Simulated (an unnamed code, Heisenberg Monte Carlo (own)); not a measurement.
# MnTlF3: checking a spin model with pencil and paper

Task: from a short table of exchange couplings for MnTlF3, derive the molecular field and what follows from it.

Calculated with the unnamed code; PBEsol with U = 4 eV on Mn d; plane-wave spin-polarised DFT, collinear, PAW, exchange couplings from one run's states; PAW set soft_1.

In doubt: couplings from runs with rigid moments are approximate, which bears on exchange couplings and what follows from them.

### 1. The starting structure

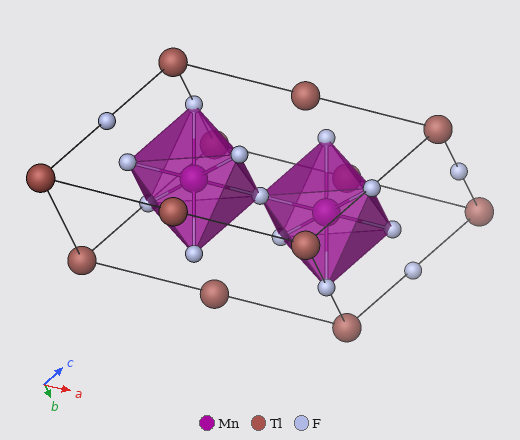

The cell as given, from a free direction (manganese purple, thallium brown, fluorine light blue). Bonds to atoms that aren't drawn are left out. Some periodic images of atoms are drawn too.

### 2. The couplings

The input, input.yaml:

```yaml
crystal:
  lattice:
    - [5.9905769958, -5.990187503, 0.0]
    - [5.9905769958, 0.0, 0.0]
    - [2.9934303453, -2.9950937515, 4.2336875318]
  atoms:
    - { symbol: Mn, position: [0.755955265, 0.4977693, 0.48808947], spin: 4.2 }
    - { symbol: Mn, position: [0.255955265, 0.4977693, 0.48808947], spin: -4.2 }
    - { symbol: Tl, position: [0.5046616, 0.99551631, 0.9906768] }
    - { symbol: Tl, position: [0.0046616, 0.99551631, 0.9906768] }
    - { symbol: F, position: [0.007066185, 0.49752358, 0.48642039] }
    - { symbol: F, position: [0.507066185, 0.49752358, 0.48642039] }
    - { symbol: F, position: [0.50616307, 0.50078372, 0.98767386] }
    - { symbol: F, position: [0.00616307, 0.50078372, 0.98767386] }
    - { symbol: F, position: [0.506513425, 0.99807634, 0.48642039] }
    - { symbol: F, position: [0.006513425, 0.99807634, 0.48642039] }
magnetization:
  spin_polarized: true
kpoints:
  mp_grid: { grid: [3, 6, 6] }
  band_path:
    path:
      - [0.0, 0.0, 0.0]
      - [-0.7502379901, 0.0, -0.3751189951]
      - [-0.2497620099, 0.0, -0.6248810049]
      - [0.0, 0.0, -0.5]
      - [0.0, 0.0, 0.0]
      - [-0.5, -0.5, -0.5]
      - [-0.9998447627, -0.5, -0.7499223814]
    npoints: 11
hamiltonian:
  xc: pbesol
  hubbard:
    sites: [{ species: Mn, l: d, u_eff: 4.0, starting_ns: occupation_matrices }]
    projectors: ortho-atomic
  pseudopotentials: { kind: paw, paw: { folder: soft_1 }, xc_functional: pbe }
scf:
  occupations: { method: fermi_dirac, width: 0.05 }
  lower_state_search: "off"
output:
  write_bands: true
  eigenstates:
    nscf_kmesh: { grid: [3, 6, 6] }
    top_band: c98
    exchange_couplings: { magnetic: [{ species: Mn }] }
checkpoint:
  read: ground.run
```

Run with:

```console
$ dft run input.yaml --threads 4 --pin off --max-ram 8192MiB --backend cpu --events-out ev --progress --plain --runs-dir out
```

Numbers of over 12 decimals in the logs are rounded to 6 here.

Output:

```text
[...]
k-point 1 ↑: bands = [... 45 lower, 4.4809, 4.5351, 5.8974, 5.9167, 11.6984, 11.6991, 11.8263, 12.0409, ... 11 higher]
  k-point 2 ↑: bands = [... 45 lower, 4.7379, 5.0744, 5.7555, 5.8983, 10.1952, 11.0904, 11.0912, 12.1137, ... 11 higher]
  k-point 33 ↓: bands = [... 45 lower, 5.0105, 5.2236, 5.8784, 5.9597, 10.5083, 10.7341, 11.4701, 11.9420, ... 11 higher]
Occupation matrices written to <dir>
[key lines of the parts left out:]
SCF converged after 13 iterations
Magnetization: 0.0000 μB (49.0000 up, 49.0000 down)
Free energy (F): -35138.215186 eV
Fermi energy:    7.783819 eV
```

Run time: 3.2 min. Hardware: 4 threads of AMD EPYC 9R14 (Zen 4), shared host; peak memory 2.2 GiB; 12 min of CPU time.

This run about the antiferromagnetic state, at constrained moments, gave the couplings below. The convention is E = −Σ J_ij e_i·e_j over ordered pairs of unit vectors, so every pair counts twice and J > 0 favours parallel moments. The Mn atoms that carry the moments see the same couplings, so one of them stands for all; s is +1 for neighbours whose moment is parallel in this state and −1 for opposed ones.

```tsv
distance (Å)	neighbours z	s	J (meV)
4.23	2	-1	-1.73
4.24	4	-1	-2.02
5.99	12	+1	-0.0418
```

Shells beyond 5.99 Å are left out: from this cut on the running sum stays, over the next shells, within 2.5 % of the sum out to 10.4 Å, so closeness to the program's value is partly built in; the exercise shows the formula.

### 3. Mean-field temperature

Replace the neighbours of one spin by their thermal mean, ⟨e_j⟩ = s_j m ẑ. Since each pair enters the energy twice, the spin feels E = −h e_z with h = 2 J₀ m and J₀ = Σ z s J. A classical unit vector in this field has m = L(h/k_BT), and the Langevin function starts as L(x) ≈ x/3. A solution with m ≠ 0 first appears where 2 J₀/(3 k_BT) = 1.

| distance (Å) | z × s × J | term (meV) | running J₀ (meV) | 2 J₀/3k_B (K) |
| --- | --- | --- | --- | --- |
| 4.23 | 2 × (-1) × (-1.73) | 3.46 | 3.46 | 26.8 |
| 4.24 | 4 × (-1) × (-2.02) | 8.08 | 11.5 | 89.3 |
| 5.99 | 12 × (+1) × (-0.0418) | -0.502 | 11.0 | 85.4 |

With k_B = 0.08617 meV/K: T = 2 × 11.04 / (3 × 0.08617) = 85.4 K. The program, summing all shells, gives 86.0 K.

### 4. Energies of other orders

The energy of a collinear order is −Σ z s J a spin, with the signs s of that order. Summed by program over every pair out to 10.4 Å, against the free energies of self-consistent runs at a smearing of 0.05 eV (meV a magnetic atom, above «antiferro q=(1/2,1/2,1/2) +−»; q in fractions of the reciprocal vectors of the smallest cell):

| typed order | from the couplings | self-consistent | largest moment (μB) |
| --- | --- | --- | --- |
| antiferro q=(0,1/2,1/2) +− | 7.51 | 6.08 | 4.22 |
| antiferro q=(0,0,1/2) +− | 15.5 | 13.0 | 4.23 |
| ferro + | 23.2 | 21.2 | 4.23 |

### 5. Results

| Item | Value |
| --- | --- |
| J₀ from the table | 11.0 meV |
| mean-field temperature by hand | 85.4 K |
| mean-field temperature of the program | 86.0 K |

The table gives J₀ = 11.0 meV and a mean-field temperature of 85.4 K, 0.75 % from the program's value. Summed by distance, the neighbours at 4.24 Å support the order most, with 8.08 meV. The couplings miss the energies of the other orders by up to 24 %; leaving out the last 1 Å of pairs moves the sums by up to 0.0334 meV. Fluctuations lower the estimate: 55.8 K by Tyablikov, 57.3 K by Monte Carlo (own code), smoothed heat-capacity peak and 63.3 K by its susceptibility peak, against 86.0 K in mean field.

Caveats: In sibling runs with other settings (the kind of rotation, the Hubbard U and strain; 1 of 12 at rigid moments) the mean-field temperature, where this order stays the lowest by its couplings, runs from 40.0 to 232 K. This exercise is set only for crystals whose listed pairs give the program's mean-field value within 4 %, so that agreement is no test of the method. Temperatures are for classical spins of fixed length. The cell is a computed entry of a database, at its computed volume; whether it is the phase that this substance takes at low temperature was not checked, so the results belong to this structure alone. The program's own search for lower states was off in the run that this rests on.

[Logs and program files are shortened in this print: banners, set-up blocks, solver, clock and traceback lines can be left out without a mark of their own.]

[Logs are printed without paths, hosts, clocks, repeated set-up lines and the standing remarks that a program may print on its own settings, such as how far it seeks lower states.]

[Hosts, paths, dates, database ids (printed as entryN), source tags and the programs' standing remarks are cut or masked in the printed files.]

[Where a cell is said to come from a database of computed structures, the database is the Materials Project.]
